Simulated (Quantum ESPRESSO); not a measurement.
# Collinear magnetic orders of CrPdO2 with Quantum ESPRESSO

Wanted: the moments of CrPdO2 and the energy of each order that was tried.

Calculated with Quantum ESPRESSO 7.5; PBE with U = 3.5 eV on Cr d (ortho-atomic projectors); plane waves with GBRV 1.5 PBE potentials, no spin-orbit coupling.

**What experiment says.**

“Magnetic structure of the conductive triangular-lattice antiferromagnet PdCrO2” (2014, arxiv:1403.2804) reports for PdCrO2, delafossite, by single-crystal neutron diffraction, magnetic refinement (NaCl-flux-grown single crystal, zero field, 2 K): moment (ordered moment per Cr, 120-degree structure models (3) and (4)) 2.2 μB [model-dependent refined moment; no uncertainty given; coplanar and non-coplanar models …].

Report form: the programs' logs are mostly left out.

## Step 1: The structure

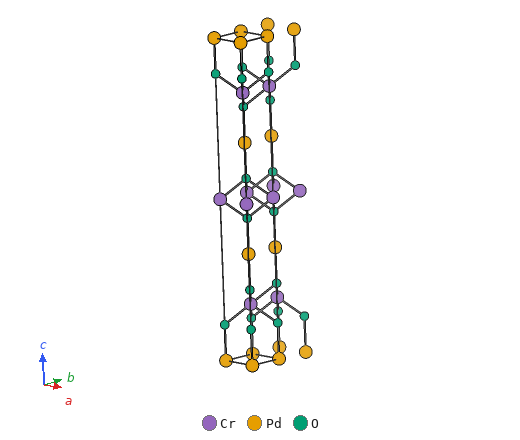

Start, viewed slightly off an axis; chromium purple, palladium orange, oxygen teal. 1×2×1 cells are drawn. This picture shows the conventional cell, with its axes. Some periodic images of atoms are drawn too.

The cell comes from Materials Project 2023-11-01, a database of computed structures, and need not be the stable phase.

## Step 2: Run 1, typed as ferro +

The signs are those of the starting moments on the seeded atoms, the atoms that are given a moment.

Contents of pw.in:

```
&CONTROL
  calculation = 'scf'
  prefix = 'pwscf'
  outdir = './tmp'
  pseudo_dir = './pseudo'
  disk_io = 'nowf'
/
&SYSTEM
  ibrav = 0
  celldm(1) = 8
  nat = 4
  ntyp = 3
  ecutwfc = 40
  ecutrho = 280
  nbnd = 31
  occupations = 'smearing'
  smearing = 'fd'
  degauss = 0.00367493
  nspin = 2
  starting_magnetization(1) = 0.2143
  starting_magnetization(2) = 0
  starting_magnetization(3) = 0
/
&ELECTRONS
  conv_thr = 8d-09
  electron_maxstep = 150
  mixing_beta = 0.3
/
ATOMIC_SPECIES
Cr     51.9961 cr_pbe_v1.5.uspp.F.UPF
Pd    106.4200 pd_pbe_v1.4.uspp.F.UPF
O      15.9990 o_pbe_v1.2.uspp.F.UPF
CELL_PARAMETERS alat
   0.3477229035402    0.2007579119502    1.4218766217815
  -0.3477229035402    0.2007579119502    1.4218766217815
   0.0000000000000   -0.4015158239240    1.4218766217815
ATOMIC_POSITIONS crystal
Cr      0.5000000000    0.5000000000    0.5000000000
Pd      0.0000000000    0.0000000000    0.0000000000
O       0.8886740900    0.8886740900    0.8886740900
O       0.1113259100    0.1113259100    0.1113259100
K_POINTS automatic
10 10 10 0 0 0
HUBBARD {ortho-atomic}
U Cr-3d 3.5000
```

Command:

```
OMP_NUM_THREADS=1 mpirun -n 4 pw.x -nk 4 -in pw.in > pw.out
```

Run time: 3.3 min. Hardware: 4 MPI ranks of AMD EPYC 7R43, shared host; peak memory 0.74 GiB; 13 min of CPU time.

Spin moment in the atom's sphere by atom:

```csv
atom,spin moment in the atom's sphere (μB)
Cr1,2.47
Pd2,-0.06
O3,-0.03
O4,-0.03
```

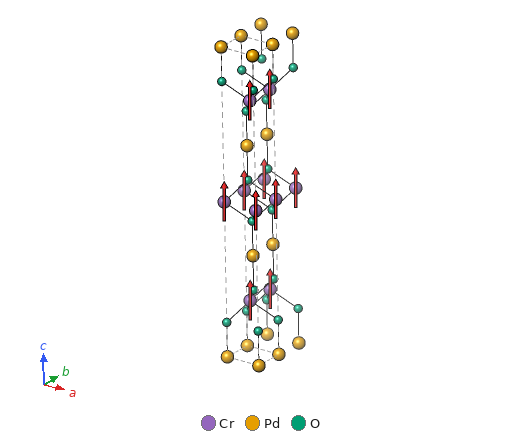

Spin moment in the atom's sphere as arrows, the longest 2.47 μB. Up and down stand for the sign. Arrows give size and sign along the axis of quantisation, drawn up and down the page. 1×2×1 conventional cells are drawn. Some periodic images of atoms are drawn too.

Read from the output:

```yaml
smearing_term_ts: 0.009154 eV
magnetization: 2.878 μB
absolute_magnetization: 3.206 μB
final_state: ferromagnetic
```

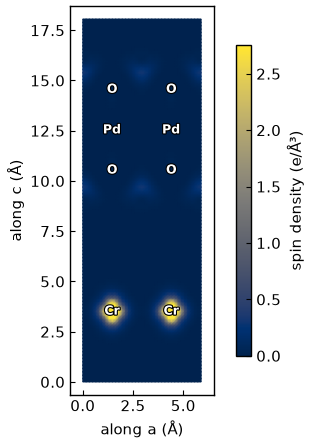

Spin density in the ac plane of the conventional cell at fractional y = 0.000, with atoms of Cr and Pd and O within 0.2 Å of it. The map starts off the cell's origin, so that atoms lie inside it.

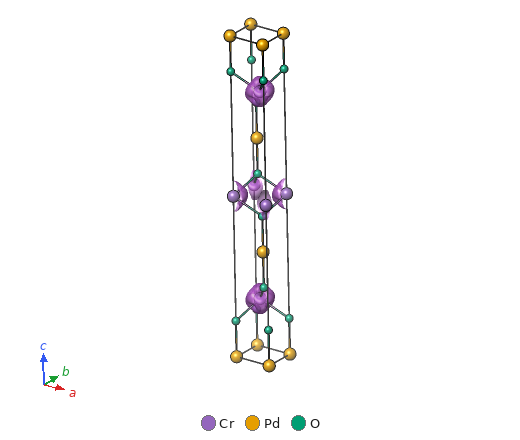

Surface of spin density = 0.34 e/Å³, which holds about 70 % of the integral of its size.

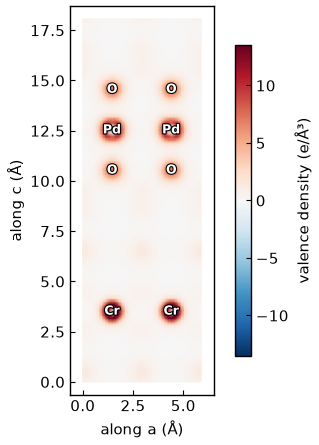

Valence density in the ac plane of the conventional cell at fractional y = 0.000, with atoms of Cr and Pd and O within 0.2 Å of it. It is the smooth field of the valence electrons, not physical close to the nuclei. The map starts off the cell's origin, so that atoms lie inside it.

## Step 3: Start 2: antiferro q=(0,1/2,1/2) +−

The cell is doubled to 8 atoms to hold this order. The wavevector q is in fractions of the reciprocal vectors of the crystal's primitive cell, as the cells of these inputs are built from it; moments change sign between cells as cos(2π q·R).

Contents of pw.in:

```
&CONTROL
  calculation = 'scf'
  prefix = 'pwscf'
  outdir = './tmp'
  pseudo_dir = './pseudo'
  disk_io = 'nowf'
/
&SYSTEM
  ibrav = 0
  celldm(1) = 8
  nat = 8
  ntyp = 4
  ecutwfc = 40
  ecutrho = 280
  nbnd = 55
  occupations = 'smearing'
  smearing = 'fd'
  degauss = 0.00367493
  nspin = 2
  starting_magnetization(1) = 0.2143
  starting_magnetization(2) = -0.2143
  starting_magnetization(3) = 0
  starting_magnetization(4) = 0
/
&ELECTRONS
  conv_thr = 1.6d-08
  electron_maxstep = 150
  mixing_beta = 0.3
/
ATOMIC_SPECIES
Cr1    51.9961 cr_pbe_v1.5.uspp.F.UPF
Cr2    51.9961 cr_pbe_v1.5.uspp.F.UPF
Pd    106.4200 pd_pbe_v1.4.uspp.F.UPF
O      15.9990 o_pbe_v1.2.uspp.F.UPF
CELL_PARAMETERS alat
   0.3477229035402    0.2007579119502    1.4218766217815
  -0.6954458070804    0.4015158239003    2.8437532435629
  -0.3477229035402   -0.2007579119738    2.8437532435629
ATOMIC_POSITIONS crystal
Cr1     0.5000000000    0.0000000000    0.5000000000
Cr2     0.5000000000    0.5000000000    0.5000000000
Pd      0.0000000000    0.0000000000    0.0000000000
Pd      0.0000000000    0.5000000000    0.0000000000
O       0.8886740900    0.0000000000    0.8886740900
O       0.8886740900    0.5000000000    0.8886740900
O       0.1113259100    0.0000000000    0.1113259100
O       0.1113259100    0.5000000000    0.1113259100
K_POINTS automatic
10 5 10 0 0 0
HUBBARD {ortho-atomic}
U Cr1-3d 3.5000
U Cr2-3d 3.5000
```

It took 22 min on 4 MPI ranks; peak memory 2.3 GiB.

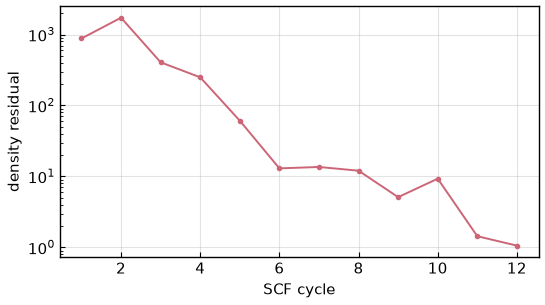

Residual by cycle in this run.

The run was cut off at its time limit.

After 12 cycles the residual stands at 1.1.

## Step 4: Run 3 (antiferro q=(0,0,1/2) +−)

The cell is doubled to 8 atoms to hold this order.

Contents of pw.in:

```
&CONTROL
  calculation = 'scf'
  prefix = 'pwscf'
  outdir = './tmp'
  pseudo_dir = './pseudo'
  disk_io = 'nowf'
/
&SYSTEM
  ibrav = 0
  celldm(1) = 8
  nat = 8
  ntyp = 4
  ecutwfc = 40
  ecutrho = 280
  nbnd = 55
  occupations = 'smearing'
  smearing = 'fd'
  degauss = 0.00367493
  nspin = 2
  starting_magnetization(1) = 0.2143
  starting_magnetization(2) = -0.2143
  starting_magnetization(3) = 0
  starting_magnetization(4) = 0
/
&ELECTRONS
  conv_thr = 1.6d-08
  electron_maxstep = 150
  mixing_beta = 0.3
/
ATOMIC_SPECIES
Cr1    51.9961 cr_pbe_v1.5.uspp.F.UPF
Cr2    51.9961 cr_pbe_v1.5.uspp.F.UPF
Pd    106.4200 pd_pbe_v1.4.uspp.F.UPF
O      15.9990 o_pbe_v1.2.uspp.F.UPF
CELL_PARAMETERS alat
   0.3477229035402    0.2007579119502    1.4218766217815
  -0.3477229035402    0.2007579119502    1.4218766217815
   0.0000000000000   -0.8030316478479    2.8437532435629
ATOMIC_POSITIONS crystal
Cr1     0.5000000000    0.5000000000    0.2500000000
Cr2     0.5000000000    0.5000000000    0.7500000000
Pd      0.0000000000    0.0000000000    0.0000000000
Pd      0.0000000000    0.0000000000    0.5000000000
O       0.8886740900    0.8886740900    0.4443370450
O       0.8886740900    0.8886740900    0.9443370450
O       0.1113259100    0.1113259100    0.0556629550
O       0.1113259100    0.1113259100    0.5556629550
K_POINTS automatic
10 10 5 0 0 0
HUBBARD {ortho-atomic}
U Cr1-3d 3.5000
U Cr2-3d 3.5000
```

The job ended after 15 min (4 MPI ranks; peak memory 1.7 GiB; 59 min of CPU time).

Spin moment in the atom's sphere by atom:

```csv
atom,spin moment in the atom's sphere (μB)
Cr1,2.44
Cr2,-2.44
Pd3,0.00
Pd4,0.00
O5,-0.01
O6,0.01
O7,-0.01
O8,0.01
```

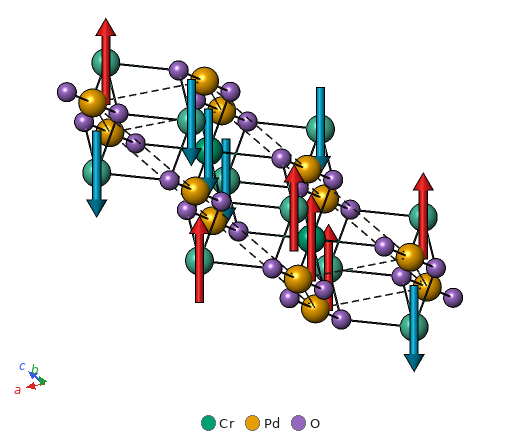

Spin moment in the atom's sphere as arrows, the longest 2.44 μB. Up and down stand for the sign. Arrows give size and sign along the axis of quantisation, drawn up and down the page. The two directions have two colours. Some periodic images of atoms are drawn too.

Numbers from this step:

```yaml
smearing_term_ts: 0.02284 eV
magnetization: 0 μB
absolute_magnetization: 6.237 μB
final_state: antiferromagnetic
```

## Step 5: Run 4, typed as antiferro q=(1/2,1/2,1/2) +−

This order needs a doubled cell of 8 atoms.

Contents of pw.in:

```
&CONTROL
  calculation = 'scf'
  prefix = 'pwscf'
  outdir = './tmp'
  pseudo_dir = './pseudo'
  disk_io = 'nowf'
/
&SYSTEM
  ibrav = 0
  celldm(1) = 8
  nat = 8
  ntyp = 4
  ecutwfc = 40
  ecutrho = 280
  nbnd = 55
  occupations = 'smearing'
  smearing = 'fd'
  degauss = 0.00367493
  nspin = 2
  starting_magnetization(1) = 0.2143
  starting_magnetization(2) = -0.2143
  starting_magnetization(3) = 0
  starting_magnetization(4) = 0
/
&ELECTRONS
  conv_thr = 1.6d-08
  electron_maxstep = 150
  mixing_beta = 0.3
/
ATOMIC_SPECIES
Cr1    51.9961 cr_pbe_v1.5.uspp.F.UPF
Cr2    51.9961 cr_pbe_v1.5.uspp.F.UPF
Pd    106.4200 pd_pbe_v1.4.uspp.F.UPF
O      15.9990 o_pbe_v1.2.uspp.F.UPF
CELL_PARAMETERS alat
   0.6954458070804    0.4015158239003    2.8437532435629
   0.0000000000000    0.4015158239003    2.8437532435629
   0.3477229035402   -0.2007579119738    2.8437532435629
ATOMIC_POSITIONS crystal
Cr1     0.7500000000    0.5000000000    0.5000000000
Cr2     0.2500000000    0.5000000000    0.5000000000
Pd      0.0000000000    0.0000000000    0.0000000000
Pd      0.5000000000    0.0000000000    0.0000000000
O       0.5556629550    0.8886740900    0.8886740900
O       0.0556629550    0.8886740900    0.8886740900
O       0.9443370450    0.1113259100    0.1113259100
O       0.4443370450    0.1113259100    0.1113259100
K_POINTS automatic
5 10 10 0 0 0
HUBBARD {ortho-atomic}
U Cr1-3d 3.5000
U Cr2-3d 3.5000
```

It took 17 min on 4 MPI ranks; peak memory 3 GiB.

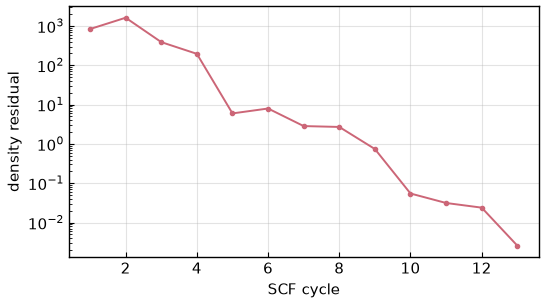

Residual by cycle in this run.

The run was cut off at its time limit.

After 13 cycles the residual stands at 0.0026.

## Step 6: Energies of the orders

An order is kept where moments of 0.15 μB or more survive with the typed signs; meshes match where a doubled cell samples the same k points as the first cell.

Orders:

```csv
start,final state,typed order kept,energy over the lowest (meV a seeded atom),largest site moment (μB),net moment (μB a cell of the first run),mesh matched,CPU time (s)
ferro +,ferromagnetic,yes,6.004,2.471,2.878,yes,778.4
"antiferro q=(0,0,1/2) +-",antiferromagnetic,yes,0,2.441,0,yes,3552
```

## Step 7: Occupations of the corrected shells in the lowest state

Occupations of the Hubbard shells:

```csv
block,type,shell,spin,electrons,occupation numbers
1,Cr1,3d,up,3.569,0.303 0.316 0.982 0.983 0.985
1,Cr1,3d,down,0.5876,0.048 0.059 0.060 0.207 0.214
2,Cr2,3d,up,0.5876,0.048 0.059 0.060 0.207 0.214
2,Cr2,3d,down,3.569,0.303 0.316 0.982 0.983 0.985
```

## Step 8: What came out

| Item | Value |
| --- | --- |
| lowest state found | antiferromagnetic (from antiferro q=(0,0,1/2) +-) |
| largest site moment | 2.44 μB |
| next state with moments | ferromagnetic, 6.00 meV a seeded atom higher |

**Reading.** The smearing terms TS of the orders run from 9.2 to 11 meV a seeded atom, so the differences would change at a smaller width: an order with a larger TS is lowered more by the smearing. This is the lowest of 2 collinear or spinless starts, no proof of the ground state. 2 further starts did not converge. A computed site moment is spin alone and hangs on the region that is counted: the program's spheres do not touch and miss the tail of the moment. Measured moments hold any orbital part as well, and belong to the order of the sample, which need not be the order of this run. The smearing term is large for its width, so states at the Fermi level are partly filled: at this level the cell is a metal or has a gap of a few widths at most.

Computed beside measured:

| quantity | measured | in the sphere | projected shell |
| --- | --- | --- | --- |
| moment (Cr) (μB) | 2.2 | 2.44 (+11.0 %) | 2.98 (+35.5 %) |

Measured values from arxiv:1403.2804 (2014).

How well it matches: For the moment, of the levels listed nearest comes in the sphere (+11.0 %) and farthest projected shell (+35.5 %). No cell relaxation is part of this session.

[Logs and program files are shortened in this print: banners, set-up blocks, solver, clock and traceback lines can be left out without a mark of their own.]

[Logs are printed without paths, hosts, clocks, repeated set-up lines and the standing remarks that a program may print on its own settings, such as how far it seeks lower states.]

[Hosts, paths, dates, database ids (printed as entryN), source tags and the programs' standing remarks are cut or masked in the printed files.]

[Where a cell is said to come from a database of computed structures, the database is the Materials Project.]
